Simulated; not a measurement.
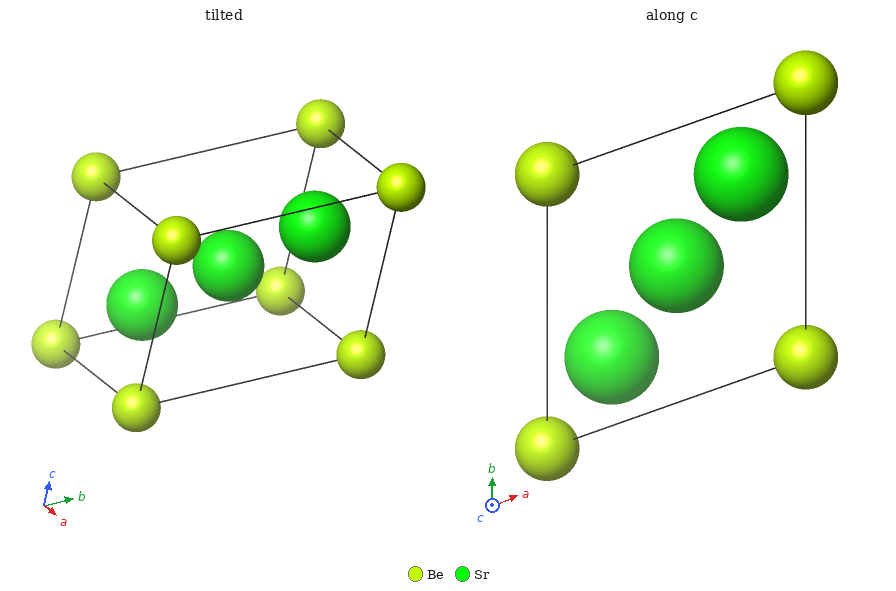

A spheres-only rendering, viewed slightly off an axis and along the c axis. Thin lines show the simulation cell, with boundary atoms drawn in all their periodic places.

The input file of the run:
```yaml
crystal:
  lattice:
    - [0.0, 4.417999195, 4.417999195]
    - [4.417999195, 0.0, 4.417999195]
    - [4.417999195, 4.417999195, 0.0]
  atoms:
    - { symbol: Be, position: [0.0, 0.0, 0.0] }
    - { symbol: Sr, position: [0.25, 0.25, 0.25] }
    - { symbol: Sr, position: [0.75, 0.75, 0.75] }
    - { symbol: Sr, position: [0.5, 0.5, 0.5] }
basis:
  ecutwfc: 420
kpoints:
  mp_grid: { grid: [8, 8, 8] }
hamiltonian:
  xc: pbe
scf:
  occupations: { method: gaussian, width: 0.1 }
output:
  forces: true
  stress: true
  eigenvalues: true
  write_density: true
  write_potential: true
  elf: true
  volumetric_format: npy
```
Run as:
```sh
dft run input.yaml --threads 1 --pin off --max-ram 1331MiB --backend cpu --events-out ev --progress --plain --runs-dir out
```

All computed values are from DFT PBE, scalar-relativistic, plane waves, PAW. Settings: wavefunction cutoff 420 eV, an 8×8×8 sampling of the Brillouin zone, Gaussian smearing of 0.1 eV, no spin polarisation.

What is the electronic character?

Answer. A metal: bands cross the Fermi level.

What pressure does the calculation give for this cell?

Answer. The computed pressure is -1.6 GPa (stretched: it would shrink).

Starting structure: a structure listed in the Materials Project, with elements exchanged, so it need not be a known form of the compound. The cell was then strained or its atoms displaced on purpose. It went into a calculation with the program.

Cost: the PBE single point behind this (4 atoms in its input) needed 6.3 s (wall time) on one thread (processor not recorded). The program was a development build.
